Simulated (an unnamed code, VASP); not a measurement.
## Mo2N in two plane-wave programs

One calculation is typed for both programs; each brings its own data sets. How far apart do they land? Other levels of theory on this material are compared in a session of their own. Valence electrons are named where the data sets of a main pair hold unlike numbers.

Main program and level: unnamed code; plane waves, with VASP 6.6.1 beside it; band structure at LDA.

## 1. The structure

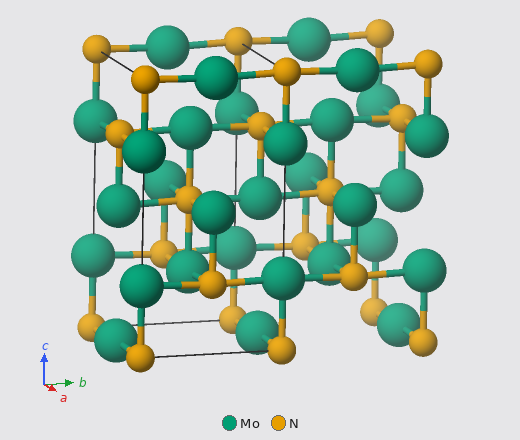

The starting structure, seen slightly off an axis (molybdenum teal, nitrogen orange). 1×2×1 cells are drawn. This picture shows the conventional cell, with its axes. Some periodic images of atoms are drawn too.

As a file:

```cif
data_structure
_symmetry_space_group_name_H-M 'I4_1/amd:1'
_symmetry_Int_Tables_number 141
_cell_length_a 4.2000
_cell_length_b 4.2000
_cell_length_c 8.0000
_cell_angle_alpha 90.000
_cell_angle_beta 90.000
_cell_angle_gamma 90.000
_cell_volume 141.12
loop_
_atom_site_label
_atom_site_type_symbol
_atom_site_symmetry_multiplicity
_atom_site_Wyckoff_symbol
_atom_site_fract_x
_atom_site_fract_y
_atom_site_fract_z
_atom_site_occupancy
Mo1 Mo 8 e 0.00000 0.00000 0.25800 1
N1 N 4 a 0.00000 0.00000 0.00000 1
```

## 2. VASP: band structure, LDA

With cell and atoms fixed, the geometry can't cause a difference; cores, projectors, grids and the points listed under the comparison can.

Lines of VASP's logs that name or quote its potential files are left out.

File INCAR:

```
SYSTEM = Mo2N
PREC = Accurate
ENCUT = 520
EDIFF = 1E-06
NELM = 100
ISMEAR = -1
SIGMA = 0.05
LREAL = .FALSE.
ALGO = Normal
GGA = CA
NBANDS = 50
LASPH = .TRUE.
LORBIT = 11
LWAVE = .FALSE.
LCHARG = .FALSE.
KPAR = 4
```

File POSCAR:

```
Mo2N
1.0
   -2.1000000000      2.1000000000      4.0000000000
    2.1000000000     -2.1000000000      4.0000000000
    2.1000000000      2.1000000000     -4.0000000000
Mo N
4 2
Direct
    0.2580000000      0.2580000000      0.0000000000
    0.0080000000      0.5080000000      0.5000000000
    0.4920000000      0.9920000000      0.5000000000
    0.7420000000      0.7420000000      0.0000000000
    0.0000000000      0.0000000000      0.0000000000
    0.7500000000      0.2500000000      0.5000000000
```

File KPOINTS:

```
Automatic mesh
0
Gamma
9 9 9
0 0 0
```

File KPOINTS_OPT:

```
Line mode
16
Line-mode
Reciprocal
  0.00000000   0.00000000   0.00000000 GAMMA
  0.00000000   0.00000000   0.50000000 X

  0.00000000   0.00000000   0.50000000 X
 -0.13781250   0.13781250   0.50000000 Y

 -0.13781250   0.13781250   0.50000000 Y
 -0.31890625   0.31890625   0.31890625 S

 -0.31890625   0.31890625   0.31890625 S
  0.00000000   0.00000000   0.00000000 GAMMA

  0.00000000   0.00000000   0.00000000 GAMMA
  0.50000000   0.50000000  -0.50000000 Z

  0.50000000   0.50000000  -0.50000000 Z
  0.31890625   0.68109375  -0.31890625 S1

  0.31890625   0.68109375  -0.31890625 S1
  0.00000000   0.50000000   0.00000000 N

  0.00000000   0.50000000   0.00000000 N
  0.25000000   0.25000000   0.25000000 P

  0.25000000   0.25000000   0.25000000 P
  0.50000000   0.50000000  -0.13781250 Y1

  0.50000000   0.50000000  -0.13781250 Y1
  0.50000000   0.50000000  -0.50000000 Z

  0.00000000   0.00000000   0.50000000 X
  0.25000000   0.25000000   0.25000000 P
```

PAW data sets: Mo_sv and N (LDA family, release 64).

Started as:

```console
mpirun -np 4 vasp_std
```

Numbers of over 12 decimals in the logs are rounded to 6 here.

Output:

```text
[banner, memory and clock lines left out]
running    4 mpi-ranks, on    1 nodes
 distrk:  each k-point on    1 cores,    4 groups
 distr:  one band on    1 cores,    1 groups

 POSCAR found type information on POSCAR MoN
 POSCAR found :  2 types and       6 ions
 LDA part: xc-table for (Slater(with rela. corr.)+CA(PZ))
 , standard interpolation
 POSCAR, INCAR and KPOINTS ok, starting setup
 FFT: planning ... GRIDC
 FFT: planning ... GRID_SOFT
 FFT: planning ... GRID
 WAVECAR not read
 entering main loop
       N       E                     dE             d eps       ncg     rms          rms(c)
DAV:   1     0.803420912831E+03    0.80342E+03   -0.38438E+04  7500   0.141E+03
DAV:   2    -0.446961593094E+02   -0.84812E+03   -0.81396E+03  8204   0.471E+02
DAV:   3    -0.768333387561E+02   -0.32137E+02   -0.31365E+02  8344   0.965E+01
DAV:   4    -0.771008101447E+02   -0.26747E+00   -0.26693E+00  8166   0.872E+00
DAV:   5    -0.771023374431E+02   -0.15273E-02   -0.15272E-02  8286   0.682E-01    0.520E+01
DAV:   6    -0.701527350512E+02    0.69496E+01   -0.20292E+01  8322   0.277E+01    0.104E+01
DAV:   7    -0.695909108336E+02    0.56182E+00   -0.18068E+00  8264   0.828E+00    0.116E+01
DAV:   8    -0.694880648044E+02    0.10285E+00   -0.59309E-01  7904   0.390E+00    0.107E+00
DAV:   9    -0.694720272744E+02    0.16038E-01   -0.60258E-02  7998   0.134E+00    0.123E+00
DAV:  10    -0.694709332703E+02    0.10940E-02   -0.34586E-03  7976   0.350E-01    0.106E-01
DAV:  11    -0.694708849640E+02    0.48306E-04   -0.12502E-04  7986   0.704E-02    0.676E-02
DAV:  12    -0.694708858683E+02   -0.90428E-06   -0.11109E-05  8106   0.245E-02    0.807E-03
DAV:  13    -0.694708856581E+02    0.21018E-06   -0.74258E-07  4488   0.636E-03
   1 F= -.69470886E+02 E0= -.69454191E+02  d E =-.333892E-01
 Start KPOINTS_OPT (optional k-point list driver)
k-point batch [1-75\176]
       N       E                     dE             ncg
DAV:   1     0.153334185970E+05   -0.96103E+05     7500
DAV:   2    -0.479879330066E+05   -0.63321E+05     8128
DAV:   3    -0.501905970790E+05   -0.22027E+04     8412
DAV:   4    -0.502098267049E+05   -0.19230E+02     8080
DAV:   5    -0.502099452322E+05   -0.11853E+00     8362
DAV:   6    -0.502099469778E+05   -0.17455E-02     8126
DAV:   7    -0.502099470150E+05   -0.37235E-04     6718
DAV:   8    -0.502099470159E+05   -0.92133E-06     5308
[...]
k-point batch [151-176\176]
       N       E                     dE             ncg
DAV:   1     0.106646564160E+06   -0.46903E+05     2600
DAV:   2     0.845448653742E+05   -0.22102E+05     2794
DAV:   3     0.837925719483E+05   -0.75229E+03     2968
DAV:   4     0.837859136355E+05   -0.66583E+01     2744
DAV:   5     0.837858753248E+05   -0.38311E-01     2834
DAV:   6     0.837858747686E+05   -0.55624E-03     2766
DAV:   7     0.837858747565E+05   -0.12132E-04     2220
DAV:   8     0.837858747562E+05   -0.30996E-06     1726
```

Parts of OUTCAR (step 2):

```text
ion  position               nearest neighbor table
   1  0.258  0.258  0.000-   5 2.06   6 2.10   6 2.10   3 2.81   3 2.81   2 2.90   2 2.90   2 2.90
                             2 2.90   4 2.97   4 2.97   4 2.97   4 2.97   3 2.99   3 2.99
   2  0.008  0.508  0.500-   6 2.06   5 2.10   5 2.10   4 2.81   4 2.81   1 2.90   1 2.90   1 2.90
                             1 2.90   3 2.97   3 2.97   3 2.97   3 2.97   4 2.99   4 2.99
   3  0.492  0.992  0.500-   6 2.06   5 2.10   5 2.10   1 2.81   1 2.81   4 2.90   4 2.90   4 2.90
                             4 2.90   2 2.97   2 2.97   2 2.97   2 2.97   1 2.99   1 2.99
   4  0.742  0.742  0.000-   5 2.06   6 2.10   6 2.10   2 2.81   2 2.81   3 2.90   3 2.90   3 2.90
                             3 2.90   1 2.97   1 2.97   1 2.97   1 2.97   2 2.99   2 2.99
   5  0.000  0.000  0.000-   1 2.06   4 2.06   3 2.10   2 2.10   2 2.10   3 2.10
   6  0.750  0.250  0.500-   2 2.06   3 2.06   1 2.10   4 2.10   1 2.10   4 2.10

  LATTYP: Found a body centered tetragonal cell.
 ALAT       =     4.2000000000
 C/A-ratio  =     1.9047619048

 Subroutine GETGRP returns: Found 16 space group operations
 (whereof  8 operations were pure point group operations)

The static configuration has the point symmetry D_2d.
 The point group associated with its full space group is D_4h.

 Found     75 irreducible k-points:

   k-points           NKPTS =     75   k-points in BZ     NKDIM =     75   number of bands    NBANDS=     50

   dimension x,y,z NGX =    40 NGY =   40 NGZ =   40
   dimension x,y,z NGXF=    80 NGYF=   80 NGZF=   80

   ENCUT  =  520.0 eV  38.22 Ry    6.18 a.u.   9.26  9.26  9.26*2*pi/ulx,y,z

   NELECT =      66.0000    total number of electrons

 k-points in reciprocal lattice and weights: Automatic mesh
   0.00000000  0.00000000  0.00000000       0.001
   0.11111111  0.00000000 -0.00000000       0.011
   0.22222222 -0.00000000  0.00000000       0.011
   0.33333333  0.00000000 -0.00000000       0.011
   0.44444444 -0.00000000  0.00000000       0.011
   0.11111111  0.11111111 -0.00000000       0.011
   0.22222222  0.11111111  0.00000000       0.022
   0.33333333  0.11111111 -0.00000000       0.022
   0.44444444  0.11111111 -0.00000000       0.022
[...]
-0.44444444  0.44444444  0.44444444       0.005
  -0.44444444 -0.44444444  0.44444444       0.003

 average (electrostatic) potential at core
       1 -69.1107       2 -69.1107       3 -69.1107       4 -69.1107       5 -57.1923
       6 -57.1923

 E-fermi :  13.1669

 k-point     1 :       0.0000    0.0000    0.0000
  band No.  band energies     occupation
    ...
     31      12.3033      2.00000
     32      12.3033      2.00000
     33      12.5022      2.00000
     34      12.5022      2.00000
     35      12.8623      1.99549
     36      13.4096      0.01549
     37      14.9418      0.00000
     38      15.3907      0.00000
     39      15.7832      0.00000
     40      15.8690      0.00000
    ...

 k-point     2 :       0.1111    0.0000   -0.0000
  band No.  band energies     occupation
    ...
     30      11.4344      2.00000
     31      11.6144      2.00000
     32      12.1798      2.00000
     33      12.4851      2.00000
     34      12.9600      1.96862
     35      13.2253      0.47458
     36      13.7946      0.00001
     37      14.7214      0.00000
     38      15.2868      0.00000
     39      15.6088      0.00000
    ...

 k-point     3 :       0.2222   -0.0000    0.0000
  band No.  band energies     occupation
    ...
     29      10.8192      2.00000
     30      11.3354      2.00000
     31      11.5577      2.00000
     32      12.2949      2.00000
     33      12.4819      2.00000
     34      13.3007      0.12884
     35      13.5406      0.00114
     36      13.8661      0.00000
     37      14.4017      0.00000
     38      15.1421      0.00000
    ...

  Total       -1.3373280     -1.3373280     -1.2075633      0.0000000      0.0000000      0.0000000
  in kB      -30.3661655    -30.3661655    -27.4196515      0.0000000      0.0000000      0.0000000
  external PRESSURE =     -29.3839942 kB  Pullay stress =       0.0000000 kB

  energy-cutoff  :      520.00
  volume of cell :       70.56
      direct lattice vectors                 reciprocal lattice vectors
    -2.100000000  2.100000000  4.000000000     0.000000000  0.238095238  0.125000000
     2.100000000 -2.100000000  4.000000000     0.238095238  0.000000000  0.125000000
     2.100000000  2.100000000 -4.000000000     0.238095238  0.238095238  0.000000000

 POSITION                                       TOTAL-FORCE (eV/Angst)
 -----------------------------------------------------------------------------------
      0.00000      0.00000      2.06400        -0.000000      0.000000      0.168206
      2.10000      0.00000      0.06400         0.000000     -0.000000      0.168206
      2.10000      0.00000      3.93600         0.000000     -0.000000     -0.168206
      0.00000      0.00000      5.93600        -0.000000      0.000000     -0.168206
      0.00000      0.00000      0.00000         0.000000      0.000000      0.000000
     -0.00000      2.10000      2.00000         0.000000      0.000000      0.000000
 -----------------------------------------------------------------------------------
    total drift:                               -0.000000     -0.000000      0.000000

  FREE ENERGIE OF THE ION-ELECTRON SYSTEM (eV)
  ---------------------------------------------------
  free  energy   TOTEN  =       -69.4708856581 eV

  energy  without entropy=      -69.4374964860  energy(sigma->0) =      -69.45419107

 total charge
# of ion       s       p       d       tot
------------------------------------------
    1        2.318   6.227   4.012  12.557
    2        2.318   6.227   4.012  12.557
    3        2.318   6.227   4.012  12.557
    4        2.318   6.227   4.012  12.557
    5        1.234   2.528   0.000   3.761
    6        1.234   2.528   0.000   3.761
--------------------------------------------------
tot         11.741  29.962  16.047  57.750

[... 3 further parts left out ...]
```

Spin-orbit coupling is off here; it would split degenerate levels.

[end of part 1 of 2]

[Lines on the potential files, build, host, timing and source positions are cut from VASP's logs without a mark.]

[Logs are printed without paths, hosts, clocks, repeated set-up lines and the standing remarks that a program may print on its own settings, such as how far it seeks lower states.]

[Hosts, paths, dates, database ids (printed as entryN), source tags and the programs' standing remarks are cut or masked in the printed files.]
